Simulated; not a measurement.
# V_P (site 1) (−1) in a 24-atom cell of CdP2 (Pna2_1)

How does the lattice of CdP2 (Pna2_1) respond to V_P (site 1) at charge −1, and which states lie at the filling edge? The model is a cell of 24 host atoms with 1 P taken out.

Program: an electronic-structure code. Level of theory: plane-wave PAW DFT, LDA; relaxation and single points of a defect supercell at fixed charge in a uniform background. Results are calculated unless marked as measured.

### 1. The starting structure

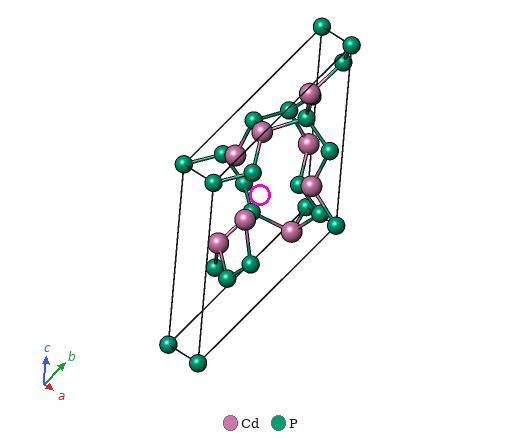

Start, viewed slightly off an axis; cadmium pink, phosphorus teal. A ring marks the centre wherever it is empty. Bonds to atoms that aren't drawn are left out. Some periodic images of atoms are drawn too.

The cell holds 23 atoms: 8 Cd and 15 P. Cell: a = 7.382 Å, b = 11.016 Å, c = 11.121 Å, α = 39.0°, β = 69.8°, γ = 71.3°. It derives from CdP2 (space group Pna2_1). Nearest the centre at fractional (0.417, 0.680, 0.314): P18 at 2.16 Å, P16 at 2.20 Å, Cd7 at 2.53 Å, Cd6 at 2.55 Å, P14 at 3.55 Å, P13 at 3.55 Å, Cd5 at 3.73 Å, Cd8 at 3.77 Å. The cell carries charge −1.

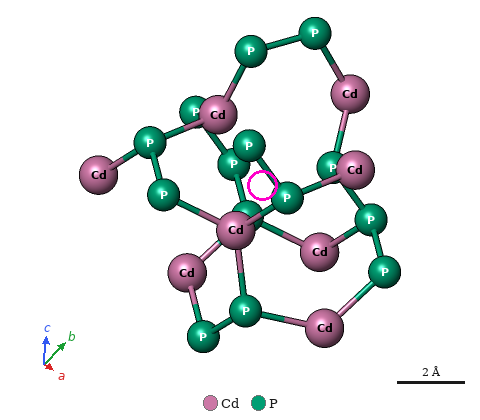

The atoms within 5 Å of the centre. A ring marks the centre wherever it is empty.

Known beforehand: the electronic dielectric constant, (9.62, 10.11, 10.42), and the static one, (11.36, 12.08, 11.43), from a response run on this crystal (DFPT, PBEsol) at that run's own cell.

The cell's shortest repeat is 7.4 Å.

Spin is on, and the cell's moment is fixed at 2 μB.

### 2. Geometry, LDA

Each atom starts 0.05 Å or so off its site in a random direction. Forces are taken on a 2×2×2 shifted mesh. The cell holds 1 electron more than the neutral one, with a uniform background that keeps it neutral on the whole. The moment is locked at 2 μB to get this spin state; other moments, where tried, are runs of their own.

qm1_M2.relax/input.yaml reads:

```yaml
crystal:
  lattice:
    - [0.0, 5.33006564, 5.10757188]
    - [9.7600382, 0.0, 5.10757188]
    - [9.7600382, 5.33006564, 0.0]
  atoms:
    - { symbol: Cd, position: [0.14968593, 0.09758943, 0.25002365] }
    - { symbol: Cd, position: [0.64968593, 0.59758943, 0.75002365] }
    - { symbol: Cd, position: [0.34758943, 0.39968593, 0.25270099] }
    - { symbol: Cd, position: [0.84758943, 0.89968593, 0.75270099] }
    - { symbol: Cd, position: [0.24997635, 0.99729901, 0.85031407] }
    - { symbol: Cd, position: [0.74997635, 0.49729901, 0.35031407] }
    - { symbol: Cd, position: [0.24729901, 0.49997635, 0.65241057] }
    - { symbol: Cd, position: [0.74729901, -2.365e-05, 0.15241057] }
    - { symbol: P, position: [0.16055721, 0.43626097, 0.06991528] }
    - { symbol: P, position: [0.66055721, 0.93626097, 0.56991528] }
    - { symbol: P, position: [0.18626097, 0.91055721, 0.58326655] }
    - { symbol: P, position: [0.68626097, 0.41055721, 0.08326655] }
    - { symbol: P, position: [0.43008472, 0.16673345, 0.83944279] }
    - { symbol: P, position: [0.93008472, 0.66673345, 0.33944279] }
    - { symbol: P, position: [0.41673345, 0.68008472, 0.31373903] }
    - { symbol: P, position: [0.91673345, 0.18008472, 0.81373903] }
    - { symbol: P, position: [0.42124363, 0.98196383, 0.14015491] }
    - { symbol: P, position: [0.92124363, 0.48196383, 0.64015491] }
    - { symbol: P, position: [0.23196383, 0.67124363, 0.20663763] }
    - { symbol: P, position: [0.73196383, 0.17124363, 0.70663763] }
    - { symbol: P, position: [0.35984509, 0.04336237, 0.57875637] }
    - { symbol: P, position: [0.85984509, 0.54336237, 0.07875637] }
    - { symbol: P, position: [0.29336237, 0.60984509, 0.76803617] }
    - { symbol: P, position: [0.79336237, 0.10984509, 0.26803617] }
  supercell: [1, 1, 1]
  defects: [{ vacancy: 14 }]
total_charge: -1
basis:
  ecutwfc: 420
  xc_grid: 2
hamiltonian:
  xc: lda
  pseudopotentials: { kind: paw, paw: { folder: soft_1 }, xc_functional: pbe }
kpoints:
  mp_grid: { grid: [2, 2, 2], shift: [0.5, 0.5, 0.5] }
magnetization:
  spin_polarized: true
  initial_magnetization: 2
  spin_locking: { lock_magnetization: hard }
scf:
  occupations: { method: fixed }
  max_iter: 80
output:
  forces: true
  charged_corrections:
    epsilon: [9.62, 10.11, 10.42]
    static_epsilon: [11.36, 12.08, 11.43]
relax:
  f_tol: 0.02
  max_steps: 80
  random_displacement: { amplitude: 0.05, seed: 3832 }
checkpoint:
  write: "../qm1_M2.relax.run"
  compress: false
  write_wavefunctions: true
  write_every: 100000
```

Launch:

```console
> dft run input.yaml --threads 8 --pin off --max-ram 15073MiB --backend cpu --events-out ev --progress --plain --runs-dir out
```

Numbers of over 12 decimals in the logs are rounded to 6 here.

The log of the run:

```text
[... repeated set-up lines and file paths are left out, and long positions are rounded to six places ...]
Engine: dft, aarch64-unknown-linux-gnu
Pseudopotentials: kind: paw
Pseudopotential: Cd, paw, valence charge 20, recommended cutoff 420 eV (normal), soft_1/Cd.paw
Pseudopotential: P, paw, valence charge 5, recommended cutoff 420 eV (normal), soft_1/P.paw
Functional definition: SPW92
  exchange = slater_x
  correlation = pw_c
Crystal: 23 atoms, lattice volume = 531.409 Å³
Basis set: ecut = 420 eV, 10433 PW (Γ), exchange–correlation on 100×150×150 points (8 copies of the dense FFT grid, shifted against one another)
Bands: 143, of which v1, the nominal top of the filled ones, is band 118 counted from 1 (117 counted from 0)
Symmetry: 1 space group operations
k-points: 4 of 8 (time reversal used)
Non-local potential: Cd, projectors of the file, l = 0: 3, l = 1: 2, l = 2: 2, l = 3: 1
Non-local potential: P, projectors of the file, l = 0: 2, l = 1: 2, l = 2: 1
PAW form: soft (Blöchl's): semilocal exchange-correlation on the pseudo side does not see the compensation charge
PAW frozen core: Cd, regenerated for the run's functional, and the local potential with it (the file was generated under x = pbe(κ = 0.804, μ = 0.219515), c = pbe(β = 0.066725))
PAW frozen core: P, regenerated for the run's functional, and the local potential with it (the file was generated under x = pbe(κ = 0.804, μ = 0.219515), c = pbe(β = 0.066725))
PAW one-centre angular grid: Cd, 590 points (default); XC on 64 Gauss nodes
PAW one-centre angular grid: P, 110 points (default); XC on 64 Gauss nodes
Initial density: superposition of atomic densities (chi_scale 0.1, normalization cell)
Starting moments: Σ|m| = 2 μB on 23 of 23 sites
Initial wavefunctions: pseudopotential atomic-orbital guess
Functional: x = slater, c = lda
SCF iter   1: F=—  HF=-75832.587594 eV  |F-HF|=—  |Δ(HF+E_count)|=         —  Δρ=3.05e-2 (↑3.05e-2 ↓2.63e-2)  dr2=2.70e1  dr2_m=6.63e-2  M=2.000 μB ∫|m|=2.000 μB  β_m=0.30  ethr=3.10e-3  ⟨swp⟩=6.0  Hψ=4188  notcnv=0  defer=171
preconditioner: auto → Resta (q_TF=auto, 2.383 Å⁻¹)  ε∞=6.3  [insulator: Δε(μ)=0.152 eV  Ē_g=9.190 eV  n_scr=112 (ndim 8)  ℏωp=21.1 eV  f_vac=0.022  ε∞_Penn≈6.3]
spin=Collinear: Resta preconditioning applied to the charge; magnetization (m = ρ↑ − ρ↓) channel mixes plain (no charge-response kernel on spin).
SCF iter   2: F=—  HF=-75827.148029 eV  |F-HF|=—  |Δ(HF+E_count)|=    5.44e0  Δρ=1.71e-2 (↑1.71e-2 ↓1.49e-2)  dr2=9.09e0  dr2_m=4.13e-2  M=2.000 μB ∫|m|=2.000 μB  β_m=0.48  ethr=3.10e-3  ⟨swp⟩=2.8  Hψ=1893  notcnv=0  defer=182
SCF iter   3: F=—  HF=-75824.435934 eV  |F-HF|=—  |Δ(HF+E_count)|=    2.71e0  Δρ=4.93e-3 (↑4.88e-3 ↓4.93e-3)  dr2=5.41e-1  dr2_m=6.04e-3  M=2.000 μB ∫|m|=2.001 μB  β_m=0.59  ethr=3.10e-3  ⟨swp⟩=3.9  Hψ=1944  notcnv=0  defer=179
SCF iter   4: F=—  HF=-75824.277338 eV  |F-HF|=—  |Δ(HF+E_count)|=   1.59e-1  Δρ=1.21e-3 (↑1.14e-3 ↓1.21e-3)  dr2=2.93e-2  dr2_m=3.34e-4  M=2.000 μB ∫|m|=2.003 μB  β_m=0.77  ethr=2.29e-4  ⟨swp⟩=3.8  Hψ=2224  notcnv=0  defer=182
SCF iter   5: F=—  HF=-75824.275487 eV  |F-HF|=—  |Δ(HF+E_count)|=   1.85e-3  Δρ=2.80e-4 (↑2.69e-4 ↓2.80e-4)  dr2=2.37e-3  dr2_m=5.47e-6  M=2.000 μB ∫|m|=2.004 μB  β_m=0.86  ethr=1.24e-5  ⟨swp⟩=3.9  Hψ=1889  notcnv=0  defer=184
SCF iter   6: F=—  HF=-75824.275891 eV  |F-HF|=—  |Δ(HF+E_count)|=   4.04e-4  Δρ=1.54e-4 (↑1.52e-4 ↓1.54e-4)  dr2=6.00e-4  dr2_m=9.57e-7  M=2.000 μB ∫|m|=2.005 μB  β_m=0.82  ethr=1.01e-6  ⟨swp⟩=2.0  Hψ=1999  notcnv=0  defer=184
SCF iter   7: F=—  HF=-75824.275827 eV  |F-HF|=—  |Δ(HF+E_count)|=   6.47e-5  Δρ=4.88e-5 (↑4.88e-5 ↓4.86e-5)  dr2=6.47e-5  dr2_m=1.53e-7  M=2.000 μB ∫|m|=2.005 μB  β_m=0.87  ethr=2.54e-7  ⟨swp⟩=2.0  Hψ=1913  notcnv=0  defer=184
SCF iter   8: F=-75824.275827 eV  HF=-75824.275830 eV  |F-HF|=2.47e-6  |Δ(HF+E_count)|=   3.11e-6  Δρ=1.13e-5 (↑1.13e-5 ↓1.13e-5)  dr2=5.23e-6  dr2_m=2.25e-8  M=2.000 μB ∫|m|=2.005 μB  ethr=4.24e-9  ⟨swp⟩=5.5  Hψ=3635  notcnv=0
SCF 1 converged in 8 iterations: F = -75824.275827 eV  dr2 = 5.23e-6
  greatest PAW one-centre occupation: 1.001 electrons in one spin orbital (limit 2), on the Cd atom at site 0 (counted from 0), in its partial waves of l = 0
relax step   1: F+E_penalty+E_count = -75824.27582722 eV  Δ(F+E_penalty+E_count) = +0.000e0 eV  max|allowed force component| = 1.043e0 eV/Å  Δτ_max = 0.0000 Å  (8 SCF iters, dr2 threshold 1.00e-5 eV, accepted)
[... the SCF cycles and remarks between the steps are left out from here to the last step ...]
relax step   2: F+E_penalty+E_count = -75824.77829267 eV  Δ(F+E_penalty+E_count) = -5.025e-1 eV  max|allowed force component| = 4.135e-1 eV/Å  Δτ_max = 0.1778 Å  (6 SCF iters, dr2 threshold 6.80e-5 eV, accepted)
relax step   3: F+E_penalty+E_count = -75824.89206391 eV  Δ(F+E_penalty+E_count) = -1.138e-1 eV  max|allowed force component| = 9.763e-2 eV/Å  Δτ_max = 0.1800 Å  (7 SCF iters, dr2 threshold 1.07e-5 eV, accepted)
relax step   4: F+E_penalty+E_count = -75824.91054913 eV  Δ(F+E_penalty+E_count) = -1.849e-2 eV  max|allowed force component| = 6.917e-2 eV/Å  Δτ_max = 0.1041 Å  (6 SCF iters, dr2 threshold 5.96e-7 eV, accepted)
relax step   5: F+E_penalty+E_count = -75824.93126611 eV  Δ(F+E_penalty+E_count) = -2.072e-2 eV  max|allowed force component| = 6.238e-2 eV/Å  Δτ_max = 0.1956 Å  (8 SCF iters, accepted)
relax step   6: F+E_penalty+E_count = -75824.94504996 eV  Δ(F+E_penalty+E_count) = -1.378e-2 eV  max|allowed force component| = 8.855e-2 eV/Å  Δτ_max = 0.1950 Å  (7 SCF iters, dr2 threshold 1.95e-6 eV, accepted)
relax step   7: F+E_penalty+E_count = -75824.96039876 eV  Δ(F+E_penalty+E_count) = -1.535e-2 eV  max|allowed force component| = 1.335e-1 eV/Å  Δτ_max = 0.1964 Å  (7 SCF iters, dr2 threshold 6.38e-6 eV, accepted)
relax step   8: F+E_penalty+E_count = -75824.96608707 eV  Δ(F+E_penalty+E_count) = -5.688e-3 eV  max|allowed force component| = 1.670e-1 eV/Å  Δτ_max = 0.1962 Å  (6 SCF iters, dr2 threshold 1.78e-5 eV, accepted)
relax step   9: F+E_penalty+E_count = -75824.97633121 eV  Δ(F+E_penalty+E_count) = -1.024e-2 eV  max|allowed force component| = 9.660e-2 eV/Å  Δτ_max = 0.0921 Å  (5 SCF iters, dr2 threshold 2.79e-5 eV, accepted)
relax step  10: F+E_penalty+E_count = -75824.97409942 eV  Δ(F+E_penalty+E_count) = +2.232e-3 eV  max|allowed force component| = 1.806e-1 eV/Å  Δτ_max = 0.0461 Å  (5 SCF iters, dr2 threshold 3.12e-6 eV, rejected (line search))
SCF iter   1: F=—  HF=-75824.981874 eV  |F-HF|=—  |Δ(HF+E_count)|=         —  Δρ=5.77e-4 (↑5.77e-4 ↓5.14e-4)  dr2=6.20e-3  dr2_m=7.54e-5  M=2.000 μB ∫|m|=2.004 μB  β_m=0.30  ethr=2.55e-5  ⟨swp⟩=6.5  Hψ=2597  notcnv=0  defer=184
SCF iter   2: F=—  HF=-75824.980897 eV  |F-HF|=—  |Δ(HF+E_count)|=   9.76e-4  Δρ=4.04e-4 (↑4.04e-4 ↓3.67e-4)  dr2=2.85e-3  dr2_m=3.88e-5  M=2.000 μB ∫|m|=2.004 μB  β_m=0.62  ethr=2.63e-6  ⟨swp⟩=2.0  Hψ=1466  notcnv=0  defer=184
SCF iter   3: F=—  HF=-75824.980141 eV  |F-HF|=—  |Δ(HF+E_count)|=   7.56e-4  Δρ=5.33e-5 (↑5.03e-5 ↓5.33e-5)  dr2=4.81e-5  dr2_m=7.03e-7  M=2.000 μB ∫|m|=2.004 μB  β_m=0.73  ethr=1.21e-6  ⟨swp⟩=2.0  Hψ=1658  notcnv=0  defer=184
SCF iter   4: F=—  HF=-75824.980477 eV  |F-HF|=—  |Δ(HF+E_count)|=   3.36e-4  Δρ=1.72e-5 (↑1.63e-5 ↓1.72e-5)  dr2=6.66e-6  dr2_m=6.07e-8  M=2.000 μB ∫|m|=2.004 μB  β_m=0.78  ethr=2.04e-8  ⟨swp⟩=2.8  Hψ=1716  notcnv=0  defer=184
SCF iter   5: F=—  HF=-75824.980477 eV  |F-HF|=—  |Δ(HF+E_count)|=   5.03e-7  Δρ=4.93e-6 (↑4.85e-6 ↓4.93e-6)  dr2=9.04e-7  dr2_m=2.00e-9  M=2.000 μB ∫|m|=2.004 μB  β_m=0.81  ethr=2.82e-9  ⟨swp⟩=2.0  Hψ=1844  notcnv=0  defer=184
SCF iter   6: F=—  HF=-75824.980477 eV  |F-HF|=—  |Δ(HF+E_count)|=   2.75e-8  Δρ=2.08e-6 (↑2.00e-6 ↓2.08e-6)  dr2=1.27e-7  dr2_m=5.11e-10  M=2.000 μB ∫|m|=2.004 μB  β_m=0.90  ethr=3.83e-10  ⟨swp⟩=2.1  Hψ=1845  notcnv=0  defer=184
SCF iter   7: F=-75824.980477 eV  HF=-75824.980477 eV  |F-HF|=9.97e-9  |Δ(HF+E_count)|=   1.06e-8  Δρ=6.27e-7 (↑6.08e-7 ↓6.27e-7)  dr2=1.85e-8  dr2_m=2.25e-11  M=2.000 μB ∫|m|=2.004 μB  ethr=4.24e-11  ⟨swp⟩=4.8  Hψ=3548  notcnv=0
SCF 11 converged in 7 iterations: F = -75824.980477 eV  dr2 = 1.85e-8
relax step  11: F+E_penalty+E_count = -75824.98047684 eV  Δ(F+E_penalty+E_count) = -4.146e-3 eV  max|allowed force component| = 1.786e-2 eV/Å  Δτ_max = 0.0208 Å  (7 SCF iters, accepted)
NSCF: frozen V_eff on 4 k-points
the band table was solved once a step of the walk had ended and its energy, with any forces and stress, was formed, with the checks that follow a solve (5628 applications of the Hamiltonian). They found nothing against the state; [...]
SCF converged after 7 iterations
Stability checked in part: among states of this total moment the steps that led to this state did not find it unstable. No probe was made; neither looks for a lower state of another moment (fixed_total_moment; see scf.lower_state_search)
Magnetization: 2.0000 μB (119.0000 up, 117.0000 down)
Absolute magnetization: 2.0059 μB (∫|ρ↑−ρ↓|, with the PAW one-centre terms)
Spin contamination: 0.0019 ħ² per cell (⟨S²⟩ above its minimum at these occupations)
Per-site moments (μB) at R_I (Å): [(0.015711, 1.022624), (0.00768329, 1.043624), (0.014077, 1.032268), [... 20 left out ...]
Free energy (F): -75824.980477 eV
Harris-Foulkes:  -75824.980477 eV  (|F-HF|=9.97e-9)
Internal energy: -75824.980477 eV  (E = F + TS)
E sigma→0 (E₀):  -75824.980477 eV
Fermi energy:    7.924886 (↑ 8.333810, ↓ 7.202459) eV
--- Per-component energies (eV) ---
  E_band       = -4078.046974
  E_kinetic    = 4571.097703
  E_local      = -34251.152638  (includes V_loc(G=0)·N_el)
  E_nonlocal   = 1512.815470
  E_hartree    = 15581.086655
  E_xc         = -2339.270574
  E_vxc        = -2502.490089  (∫ρ·V_xc dr)
  E_paw        = -39631.215185  (= ΣΔE_a)
  E_vpaw       = -4570.497386  (= ΣTr[D̂ρ^β])
  E_aug_tail   = 0.002274  (compensation charges beyond the density's cutoff)
  E_ewald      = -21276.237011
  E_core_change = 7.892829  (= ΣΔE_core)
  E_smearing   = -0.000000  (= −TS)
  E_closure    = 0.000000  (closes the sum)
  E_deformation_potential = -12.926837  (in the stress; not in F)
  Σ components = -75824.980477   (vs F -75824.980477, Δ=0.00e0)
--- Forces (eV/Å), atoms counted from 1 ---
  atom   1  Cd    -0.00624772    -0.00016350    -0.00376651
  atom   2  Cd     0.00018192    -0.00918620    -0.00342138
  atom   3  Cd     0.00507136    -0.00598024     0.00205992
  atom   4  Cd     0.00454431    -0.00475017     0.00654214
  atom   5  Cd     0.00307796     0.01176900     0.00667718
  atom   6  Cd     0.01359389     0.00095573    -0.00739988
  atom   7  Cd    -0.00018271     0.00339305     0.00252913
  atom   8  Cd    -0.00814189    -0.00655984    -0.00532509
  atom   9  P      0.01127606    -0.00433791     0.01388144
  atom  10  P      0.00426111    -0.00135468     0.00266941
  atom  11  P      0.00732464     0.00890567    -0.00041187
  atom  12  P      0.00955882     0.00165296    -0.00450524
  atom  13  P     -0.00305970    -0.00009621     0.00166003
  atom  14  P     -0.00643397     0.00152363    -0.01347138
  atom  15  P     -0.00430406    -0.00247682    -0.00228955
  atom  16  P     -0.01097235    -0.00743281     0.01113575
  atom  17  P     -0.00399248     0.00113164     0.00292225
  atom  18  P     -0.00900742     0.00427397    -0.00510623
  atom  19  P     -0.00020490    -0.00193544    -0.00704452
  atom  20  P     -0.00218403    -0.00479216    -0.00693206
  atom  21  P     -0.01289010     0.00179631     0.00486226
  atom  22  P     -0.00911775     0.00590850    -0.00118603
  atom  23  P      0.01785975     0.00776481     0.00592264
  max |Σ_I F_I| component: 1.07e-5 eV/Å
--- Charged-cell corrections in eV (Makov–Payne, q = -1.000 e, ε = [11.360, 12.080, 11.430]) ---
  F (periodic)     = -75824.980477  (uncorrected; the corrections below are reported, never added to it)
  E_corr1          = +0.210561  (monopole, q²α_M/2ε̄L, of the cell on which ε is isotropic)
  F Makov-Payne    = -75824.769916  (F + E_corr1; no measured alignment; for a localised charge, not one spread in a band: unchecked)
  no potential alignment in this run, which stands beside a crystal: run the host's input off dft write-host-input, and read the two finished runs by dft place-levels (neither reads a slab, a wire or a sheet, whose cell leaves a vacuum)
--- Band table (eV; the first three rows and the last of 8) ---
  k-point 0 ↑: bands = ["-94.8637", "-94.7688", "-94.7652", "-94.7491", [... 135 left out ...] "11.7835", "11.8953", "12.1118", "12.1292"]
  k-point 1 ↑: bands = ["-94.8637", "-94.7688", "-94.7652", "-94.7491", [... 135 left out ...] "11.7883", "11.8807", "12.0785", "12.2376"]
  [... further k-points left out ...]
--- Relaxed structure (11 steps of the walk, 10 accepted, 0 SCFs on fresh bases) ---
  F+E_penalty+E_count = -75824.98047684 eV   max|allowed force component| = 1.786e-2 eV/Å
  atoms:
    - { symbol: Cd, position: [0.152297, 0.098757, 0.251944] }
    - { symbol: Cd, position: [0.646559, 0.592598, 0.751554] }
    - { symbol: Cd, position: [0.336437, 0.402069, 0.255945] }
    - { symbol: Cd, position: [0.847280, 0.894451, 0.761215] }
    - { symbol: Cd, position: [0.253119, 0.991921, 0.865603] }
    - { symbol: Cd, position: [0.724754, 0.478915, 0.374973] }
    - { symbol: Cd, position: [0.322814, 0.558222, 0.518517] }
    - { symbol: Cd, position: [0.739902, -0.004258, 0.162760] }
    - { symbol: P, position: [0.157412, 0.442394, 0.061364] }
    - { symbol: P, position: [0.655771, 0.932165, 0.579598] }
    - { symbol: P, position: [0.186263, 0.907632, 0.588625] }
    - { symbol: P, position: [0.679661, 0.406048, 0.089067] }
    - { symbol: P, position: [0.432196, 0.171971, 0.848660] }
    - { symbol: P, position: [0.918850, 0.660890, 0.340389] }
    - { symbol: P, position: [0.922203, 0.183108, 0.823002] }
    - { symbol: P, position: [0.417665, 0.968051, 0.157080] }
    - { symbol: P, position: [0.936608, 0.491569, 0.631751] }
    - { symbol: P, position: [0.224803, 0.665043, 0.223856] }
    - { symbol: P, position: [0.735773, 0.157180, 0.730155] }
    - { symbol: P, position: [0.355900, 0.041836, 0.587466] }
    - { symbol: P, position: [0.850838, 0.536633, 0.089047] }
    - { symbol: P, position: [0.288170, 0.609773, 0.756253] }
    - { symbol: P, position: [0.791169, 0.105815, 0.277444] }
```

It took 92 s on 8 threads of Arm Neoverse V2, shared host; peak memory 3 GiB; 12 min of CPU time.

(Continued in part 2 of 2.)

[Logs are printed without paths, hosts, clocks, repeated set-up lines and the standing remarks that a program may print on its own settings, such as how far it seeks lower states.]

[Hosts, paths, dates, database ids (printed as entryN), source tags and the programs' standing remarks are cut or masked in the printed files.]

[A defect's name tells the site on which it was built; relaxed atoms can leave that site.]

[For some hosts the program warned that the k-mesh of the response run may be too coarse for force constants and the static dielectric constant; such warnings are not shown here.]
